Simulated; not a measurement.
# HgS (Cinnabar): the dielectric response by several routes, part 2 of 2

Aim: the electronic dielectric constant of HgS (Cinnabar) by perturbation theory, a sum over states and the RPA step of G0W0.

Linear response on PBE, plane waves, PAW. Known limits of the many-body steps: not at the basis limit; no spin-orbit coupling.

So far. Step 2 (Response to a homogeneous field): One over ε∞ averages 0.12, well under the quarter of exact exchange in PBE0, which by this rule of thumb may open the gap too far. Step 3 (Independent-particle spectrum): The sum gives ε∞ = 8.68 and 10.27 without local fields.

**3. Independent-particle spectrum (continued)**

Level of this step: independent-particle optics on PBE, plane waves, PAW.

Independent particles, no local fields, Gaussian width 0.2 eV. The loss function by photon energy; read off at these points:

```csv
photon energy (eV),xx=yy,zz
1.0,0,0
2.0,0.00366,0.00467
3.0,0.0285,0.0297
4.0,0.0551,0.0624
5.0,0.145,0.0922
6.0,0.115,0.117
7.0,0.227,0.274
8.0,0.303,0.265
9.0,0.341,0.311
10.0,0.340,0.349
11.0,0.477,0.504
12.0,0.515,0.548
13.0,0.594,0.675
14.0,0.951,1.30
14.2,0.916,1.33
15.0,0.857,1.06
16.0,0.967,0.849
17.0,1.03,1.02
17.5,1.15,1.12
18.0,0.932,0.982
19.0,0.957,1.07
20.0,0.977,1.16
20.3,1.02,1.16
20.5,0.998,1.18
21.0,0.921,1.04
22.0,1.00,0.940
23.0,0.817,0.902
24.0,0.755,0.718
25.0,0.667,0.701
```

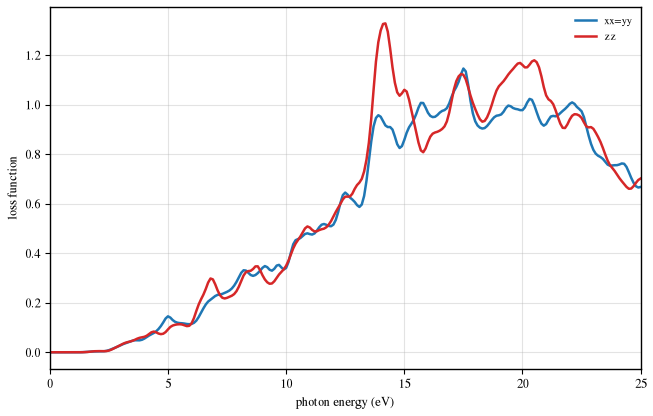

Loss function, plotted against photon energy.

Independent particles, no local fields, Gaussian width 0.2 eV. ε₁ against photon energy:

```csv
photon energy (eV),xx=yy,zz
0.0,8.63,10.2
2.5,14.5,19.6
5.0,0.674,-2.88
7.5,-0.774,-0.745
10.0,-0.671,-1.02
12.5,-0.128,-0.385
15.0,0.139,0.267
17.5,0.299,0.299
20.0,0.461,0.371
22.5,0.513,0.528
25.0,0.717,0.683
```

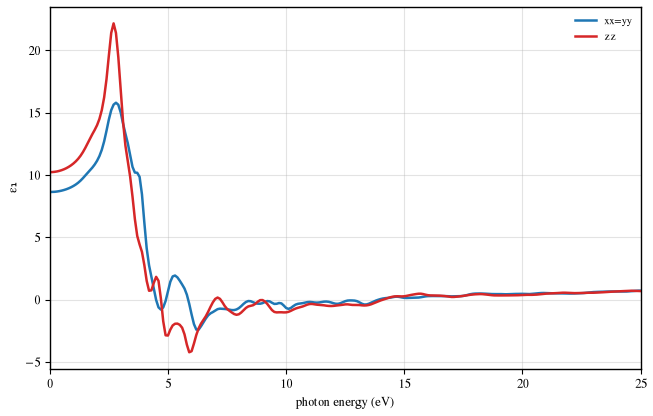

ε₁ against photon energy.

**4. RPA screening from the G0W0 run**

G0W0 replaces the xc potential by the self-energy, built once from these orbitals. Only a window of levels is corrected, while the sums run over the empty bands that the input names.

This step: G0W0 on PBE, plane waves, PAW.

Contents of input.yaml:

```yaml
crystal:
  lattice:
    - [4.145, 0.0, 0.0]
    - [-2.0725, 3.5896752987, 0.0]
    - [0.0, 0.0, 9.496]
  atoms:
    - { symbol: Hg, position: [0.7198, 0.0, 0.6666666667] }
    - { symbol: Hg, position: [0.0, 0.7198, 0.3333333333] }
    - { symbol: Hg, position: [0.2802, 0.2802, 0.0] }
    - { symbol: S, position: [0.4889, 0.0, 0.1666666667] }
    - { symbol: S, position: [0.0, 0.4889, 0.8333333333] }
    - { symbol: S, position: [0.5111, 0.5111, 0.5] }
kpoints:
  mp_grid: { grid: [6, 6, 2] }
hamiltonian:
  xc: pbe
scf:
  occupations: { method: fixed }
gw:
  n_empty_bands: 907
  ecut_chi: 200.0
  qp_bands: [v2, c2]
  qp_kpoints: band_edges
  screening: { model: contour_deformation }
```

On the command line:

```
dft run input.yaml --threads 3 --pin off --max-ram 92160MiB --backend cuda --events-out ev --progress --plain --runs-dir out --devices 1 --max-vram 13GiB  # rebuilt from the run's record
```

Numbers of over 12 decimals in the logs are rounded to 6 here.

What it wrote:

```text
GPUs: using 1 of 1 available (devices: 1).
[...]
GPU FFT provider: cuFFT
GPU libraries: cuBLAS 13.8.2, cuFFT 12.4.0, cuSOLVER 12.3.4
Crystal: 6 atoms, lattice volume = 141.293 Å³
Basis set: ecut = 420 eV, 2683 PW (Γ)
Bands: 47, of which v1, the nominal top of the filled ones, is band 39 counted from 1 (38 counted from 0)
Symmetry: 6 space group operations
[...]
k-points: 14 of 72 (time reversal used)
[...]
1    41     11.2644   -13.4965    -3.6903   -17.3633  0.7701    11.4413    11.4409  root
[...]
12    38      8.1071   -20.1181     2.1634   -17.2394  0.7434     7.3811     7.3918  root
    12    39      8.1071   -20.1181     2.1634   -17.2394  0.7434     7.3811     7.3918  root
    12    40     11.3863   -10.5170    -3.9477   -14.6247  0.7851    11.5466    11.5463  root
    12    41     11.7091   -10.4553    -4.0236   -14.6674  0.7756    11.8982    11.8976  root
[key lines of the parts left out:]
SCF converged after 6 iterations
Free energy (F): -44147.268770 eV
Fermi energy:    8.896247 eV
```

Wall time 2.7 min (1 × NVIDIA H100 80GB HBM3 (shared by 6 runs) with 3 threads of AMD EPYC 7R13 (Zen 3), shared host); peak memory 3.5 GiB.

This step gave:

- bands summed: 946
- RPA ε∞ on this mesh (eigenvalues): 7.292, 7.292, 9.527
- plane waves in the screening matrix: 897
- G0W0 gap on the mesh: 2.235 eV
- k of the valence top: 0, 0, 0
- k of the conduction bottom: 0, 0, 0
- starting gap on the mesh: 1.448 eV
- least direct G0W0 gap on the computed points: 2.235 eV

The gap on the mesh goes from 1.45 eV to 2.24 eV, a correction of +0.79 eV. Between the two edge states, bare exchange in place of the xc potential would open the gap by 5.83 eV, and correlation takes back 5.04 eV.

Mean over the mesh in bins of 0.25 1/Å. The static inverse dielectric function, diagonal by length of q+G:

```csv
length of q+G (Å⁻¹),"static inverse dielectric function, diagonal"
0.30,0.156
0.78,0.270
1.27,0.411
1.76,0.545
2.50,0.715
3.02,0.795
3.50,0.850
4.00,0.893
4.50,0.924
5.00,0.946
5.75,0.967
6.25,0.976
6.75,0.983
7.19,0.988
```

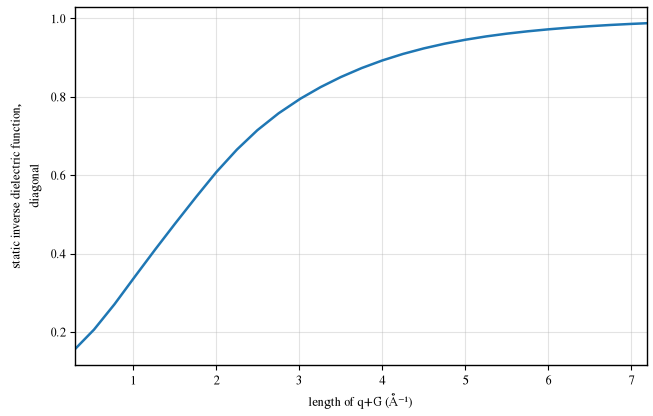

Static inverse dielectric function, diagonal, plotted against length of q+G.

**5. The values together**

Times are wall times on 1 × NVIDIA H100 80GB HBM3 (shared by 6 runs) with 3 threads of AMD EPYC 7R13 (Zen 3), shared host, good to a factor of about two.

```csv
method,mesh,"ε∞, low",middle,high,mean,time
perturbation theory (local fields and xc kernel),6×6×2 (response on 256 points),7.74,7.74,9.69,8.39,40 s
sum over states (no local fields),6×6×4,8.68,8.68,10.27,9.21,45 s
"RPA with local fields, on the GW mesh",6×6×2,7.29,7.29,9.53,8.04,2.7 min
```

**6. Results**

| Item | Value |
| --- | --- |
| perturbation theory (local fields and xc kernel) | 7.74, 7.74, 9.69 |
| sum over states (no local fields) | 8.68, 8.68, 10.27 |
| RPA with local fields, on the GW mesh | 7.29, 7.29, 9.53 |

What this shows: Mean Born effective charge: Hg1 2.02, S4 -2.02 e. Distinct peaks of the ε₂ (xx=yy) stand at 4.0 and 5.9 eV; the one at 4 eV is strongest. The loss function (xx=yy) has its highest peak at 17.5 eV. The sum without local fields gives 9.21 in the mean against 8.39 by perturbation theory; local fields lower ε∞ and the xc kernel gives part of it back, though the sum also carries the error of its own mesh. The RPA values on the 6×6×2 mesh average 0.96 times those of perturbation theory (means 8.04 and 8.39, which can hide unlike anisotropies). Without the xc kernel RPA should lie a little lower, as the mean does. Ions are clamped, so the lattice part of the static constant is not in these numbers.

[Paths, hosts, dates, memory and timing lines, banners, echoed tables and standing remarks are left out of the program output.]

[Logs are printed without paths, hosts, clocks, repeated set-up lines and the standing remarks that a program may print on its own settings, such as how far it seeks lower states.]

[Runs of the session that timed out or met a known fault of the program may be left out.]

[Cells called generated may have been cut or substituted from an entry of the Crystallography Open Database or the Materials Project.]

[Hosts, paths, dates, database ids (printed as entryN), source tags and the programs' standing remarks are cut or masked in the printed files.]
